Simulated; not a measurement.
# The gap of GaS as spectra show it

GaS (space group R3̄m, No. 166), with a = 3.604 Å and c = 23.968 Å. Calculated with the LDA functional (a plane-wave cutoff of 420 eV and 10 × 10 × 10 k-points); the density of states was taken on 12 × 12 × 12 k-points. Each shell's density of states is weighted with its atomic cross section and its angular factor (unpolarised light, analyser at 60°) and broadened (Gaussian of 0.35 eV, Lorentzian of 0.1 eV growing by 0.03 eV per eV of depth). The inverse spectrum is the broadened density of empty states without matrix elements.

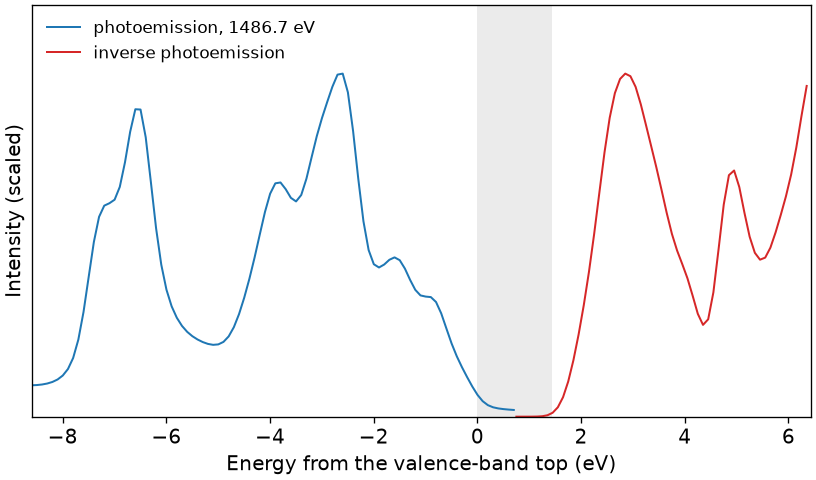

The levels leave a gap of 1.4 eV (shaded). Read at a tenth of each curve's maximum in the plot, the two spectra stand 1.9 eV apart: the photoemission edge lies 0.1 eV below the highest filled state and the inverse spectrum sets in 0.3 eV above the lowest empty state, since few states lie there. By the density of states the highest filled states are mainly S 3p (68 %) with Ga 4p (20 %); the lowest empty ones are a mix of Ga 4p (32 %), S 3p (29 %) and Ga 4s (23 %).

LDA as a rule gives too small a gap. The structure is taken as given: this run doesn't tell whether it is the form that the compound takes at room conditions.

Measured cost: 10 s on 4 threads of Arm Neoverse V1, shared host (SCF, fields at the nuclei and DOS, LDA, GaS, 4 atoms, k-mesh 10×10×10, cutoff 420 eV, dense mesh 12×12×12).
